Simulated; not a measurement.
# How many bands does the GW gap of ZrSe2 (P-3m1) need?, part 2 of 2

How do accuracy and time trade against each other in G0W0 on ZrSe2 (P-3m1)?

G0W0 on PBE, plane waves, PAW; PAW set soft_1. Known limits of the many-body steps: not at the basis limit; no spin-orbit coupling; coarse k mesh.

So far. Step 4 (485 empty bands, screening to 200 eV): Against the run with 6×6×4 mesh, 225 empty bands, screening to 120 eV, PAW set soft_1 files, the gap moves by +0.06 eV. Step 5 (Changing the k mesh: 6×6×2 mesh, 225 empty bands …): Against the run with 6×6×4 mesh, 225 empty bands, screening to 120 eV, PAW set soft_1 files, the gap moves by −0.008 eV.

### 6. Changing the frequency model: 6×6×4 mesh, 225 empty bands, screening to 120 eV, plasmon pole, PAW set soft_1 files

A plasmon pole stands in for the full frequency dependence of the screening; this run shows what that costs in accuracy.

Input file input.yaml:

```yaml
crystal:
  lattice:
    - [3.766, 0.0, 0.0]
    - [-1.883, 3.261452, 0.0]
    - [0.0, 0.0, 6.15]
  atoms:
    - { symbol: Zr, position: [0.0, 0.0, 0.0] }
    - { symbol: Se, position: [0.6666666667, 0.3333333333, 0.7419461872] }
    - { symbol: Se, position: [0.3333333333, 0.6666666667, 0.2580538128] }
kpoints:
  mp_grid: { grid: [6, 6, 4] }
hamiltonian:
  xc: pbe
  pseudopotentials: { kind: paw, paw: { folder: soft_1 } }
scf:
  occupations: { method: fixed }
gw:
  n_empty_bands: 225
  ecut_chi: 120
  qp_bands: [v2, c2]
  qp_kpoints: band_edges
  screening: { model: godby_needs }
```

The run is started by

```console
$ dft run input.yaml --threads 3 --pin off --max-ram 92160MiB --backend cuda --events-out ev --progress --plain --runs-dir out --devices 1 --max-vram 13GiB
```

Numbers of over 12 decimals in the logs are rounded to 6 here.

Log:

```text
GPUs: using 1 of 1 available (devices: 1).
[...]
GPU FFT provider: cuFFT
GPU libraries: cuBLAS 13.8.2, cuFFT 12.4.0, cuSOLVER 12.3.4
Crystal: 3 atoms, lattice volume = 75.538 Å³
Basis set: ecut = 420 eV, 1473 PW (Γ)
Bands: 27, of which v1, the nominal top of the filled ones, is band 22 counted from 1 (21 counted from 0)
Symmetry: 12 space group operations
[...]
k-points: 24 of 144
[...]
1    24      9.8502   -10.5432    -5.0134   -15.9272  0.7791    10.2217    10.2207  root
[...]
23    21      6.7447   -17.8330     2.0735   -15.3171  0.7710     6.3000     6.3023  root
    23    22      6.7447   -17.8330     2.0735   -15.3171  0.7710     6.3000     6.3023  root
    23    23     10.6513   -10.1284    -5.6675   -16.2092  0.7742    11.0665    11.0646  root
    23    24     10.9213   -10.1288    -5.4197   -15.9232  0.7752    11.2974    11.2961  root
[key lines of the parts left out:]
SCF converged after 10 iterations
Free energy (F): -15126.060735 eV
Fermi energy:    8.837168 eV
```

Elapsed: 95 s, on 1 × NVIDIA H100 80GB HBM3 (shared by 6 runs) with 3 threads of AMD EPYC 7R13 (Zen 3), shared host; peak memory 1.9 GiB.

This step gave:

```
bands summed                                 : 247
plasmon-pole fit frequency                   : 28.34 eV
RPA ε∞ on this mesh (eigenvalues)            : 8.177, 23.31, 23.31
plane waves in the screening matrix          : 233
G0W0 gap on the mesh                         : 0.8290 eV
k of the valence top                         : 0, 0, 0
k of the conduction bottom                   : 0, -0.5, -0.5
starting gap on the mesh                     : 0.1989 eV
least direct G0W0 gap on the computed points : 1.822 eV
```

Against the run with 6×6×4 mesh, 225 empty bands, screening to 120 eV, PAW set soft_1 files, the gap moves by −0.06 eV.

### 7. Changing the files: 6×6×4 mesh, 225 empty bands, screening to 120 eV, hard PAW files

Other atomic data (hard PAW) test the pseudisation: the cutoff goes from 420 to 580 eV, with the same valence electrons.

This step: G0W0 on PBE, plane waves, PAW.

Edit input.yaml of step 6 so:

```diff
@@ -13,3 +13,3 @@
   xc: pbe
-  pseudopotentials: { kind: paw, paw: { folder: soft_1 } }
+  pseudopotentials: { kind: paw, source: dft }
 scf:
@@ -21,2 +21,2 @@
   qp_kpoints: band_edges
-  screening: { model: godby_needs }
+  screening: { model: contour_deformation }
```

Log:

```text
GPUs: using 1 of 1 available (devices: 1).
[...]
GPU FFT provider: cuFFT
GPU libraries: cuBLAS 13.8.2, cuFFT 12.4.0, cuSOLVER 12.3.4
Crystal: 3 atoms, lattice volume = 75.538 Å³
Basis set: ecut = 580 eV, 2359 PW (Γ)
Bands: 27, of which v1, the nominal top of the filled ones, is band 22 counted from 1 (21 counted from 0)
Symmetry: 12 space group operations
[...]
k-points: 24 of 144
[...]
1    24     10.6036   -10.5443    -5.0200   -15.9290  0.7172    10.9732    10.9682  root
[...]
23    21      7.4973   -17.8317     2.1465   -15.3161  0.6966     7.1235     7.1282  root
    23    22      7.4973   -17.8317     2.1465   -15.3161  0.6966     7.1235     7.1282  root
    23    23     11.4049   -10.1264    -5.7179   -16.2067  0.6978    11.7734    11.7672  root
    23    24     11.6749   -10.1266    -5.4835   -15.9200  0.6943    11.9890    11.9848  root
[key lines of the parts left out:]
SCF converged after 10 iterations
Free energy (F): -15126.751463 eV
Fermi energy:    9.589552 eV
```

Wall time 58 s (1 × NVIDIA H100 80GB HBM3 (shared by 6 runs) with 3 threads); peak memory 1.5 GiB; 92 s of CPU time.

This step gave:

| Quantity | Value |
| --- | --- |
| bands summed | 247 |
| RPA ε∞ on this mesh (eigenvalues) | 8.172, 23.30, 23.30 |
| plane waves in the screening matrix | 233 |
| G0W0 gap on the mesh | 0.8891 eV |
| k of the valence top | 0, 0, 0 |
| k of the conduction bottom | 0, -0.5, -0.5 |
| starting gap on the mesh | 0.1996 eV |
| least direct G0W0 gap on the computed points | 1.846 eV |

Against the run with 6×6×4 mesh, 225 empty bands, screening to 120 eV, PAW set soft_1 files, the gap moves by +0.0003 eV.

### 8. Side by side

Times are wall times on 1 × NVIDIA H100 80GB HBM3 (shared by 6 runs) with 3 threads of AMD EPYC 7R13 (Zen 3), shared host, good to a factor of about two.

| mesh | files | frequency | bands summed | cutoff (eV) | start (eV) | G0W0 (eV) | time | host memory (GiB) |
| --- | --- | --- | --- | --- | --- | --- | --- | --- |
| 6×6×4 | PAW set soft_1 | contour deformation | 101 | 60 | 0.199 | 0.744 | 22 s | 1.1 |
| 6×6×4 | PAW set soft_1 | contour deformation | 247 | 120 | 0.199 | 0.889 | 36 s | 1.4 |
| 6×6×4 | PAW set soft_1 | contour deformation | 507 | 200 | 0.199 | 0.946 | 65 s | 2.4 |
| 6×6×2 | PAW set soft_1 | contour deformation | 247 | 120 | 0.193 | 0.880 | 22 s | 1.3 |
| 6×6×4 | PAW set soft_1 | plasmon pole | 247 | 120 | 0.199 | 0.829 | 95 s | 1.9 |
| 6×6×4 | hard PAW | contour deformation | 247 | 120 | 0.200 | 0.889 | 58 s | 1.5 |

The parts of the quasiparticle energy at the two band edges (eV; QP = start + Σx + Σc − Vxc):

| run | edge | start | Σx | Σc | Vxc | Z | QP |
| --- | --- | --- | --- | --- | --- | --- | --- |
| 101 bands | valence top | 8.84 | -17.43 | 1.75 | -15.63 | 0.74 | 8.79 |
| 101 bands | conduction bottom | 9.04 | -9.92 | -4.01 | -14.43 | 0.74 | 9.54 |
| 247 bands | valence top | 8.84 | -17.43 | 1.35 | -15.63 | 0.74 | 8.39 |
| 247 bands | conduction bottom | 9.04 | -9.92 | -4.26 | -14.43 | 0.73 | 9.28 |
| 507 bands | valence top | 8.84 | -17.43 | 1.18 | -15.63 | 0.74 | 8.22 |
| 507 bands | conduction bottom | 9.04 | -9.92 | -4.38 | -14.43 | 0.73 | 9.17 |

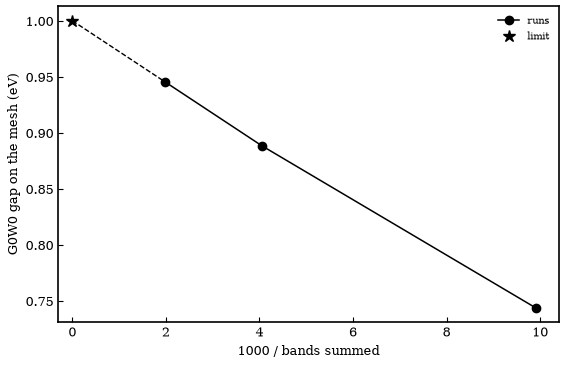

The gap against one over the number of bands; the dashed line carries the two highest rungs to the limit.

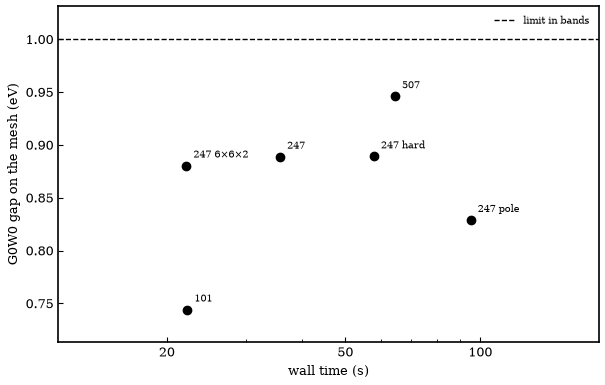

Result against wall time.

### 9. Outcome

* 101 bands, 60 eV: 0.744 eV
* 247 bands, 120 eV: 0.889 eV
* 507 bands, 200 eV: 0.946 eV
* estimated limit in bands and cutoff: 1.00 eV
* mesh and start: 6×6×4, PBE

**Reading.** A line in one over the bands through the two highest rungs gives 1.00 eV, +0.05 eV from the top rung; the pair below gives 0.99 eV, in fair agreement. The rungs stand 0.26 eV (101 bands), 0.11 eV (247 bands) and 0.05 eV (507 bands) from it. From 101 to 507 bands the gap moves by +0.20 eV while the time grows 2.9-fold. Σc changes by −0.57 eV at the valence top and −0.37 eV at the conduction bottom, so the levels themselves move more than the gap between them. On the 6×6×2 mesh in place of 6×6×4 the gap differs by −0.01 eV, of which −0.01 eV is already in the start. The plasmon-pole model gives −0.06 eV against contour deformation, 9 % of the correction (the least direct gap moves by −0.03 eV), and saved no time in this program. Hard PAW files move the gap by +0.0003 eV at equal bands and cutoff, +0.001 eV of it in the start. The cheapest rung within 0.1 eV of this estimate is that with 507 bands (65 s). The 6×6×4 mesh is coarse for this cell (its supercell is 23 Å along the shortest edge). The RPA ε∞ on it, from the PBE start, is 8.18 and 23.29; such meshes misread the long-range screening, most where the gap is narrow. The many-body steps are scalar-relativistic: spin-orbit coupling is not in them.

[Paths, hosts, dates, memory and timing lines, banners, echoed tables and standing remarks are left out of the program output.]

[Logs are printed without paths, hosts, clocks, repeated set-up lines and the standing remarks that a program may print on its own settings, such as how far it seeks lower states.]

[Runs of the session that timed out or met a known fault of the program may be left out.]

[Cells called generated may have been cut or substituted from an entry of the Crystallography Open Database or the Materials Project.]

[Hosts, paths, dates, database ids (printed as entryN), source tags and the programs' standing remarks are cut or masked in the printed files.]
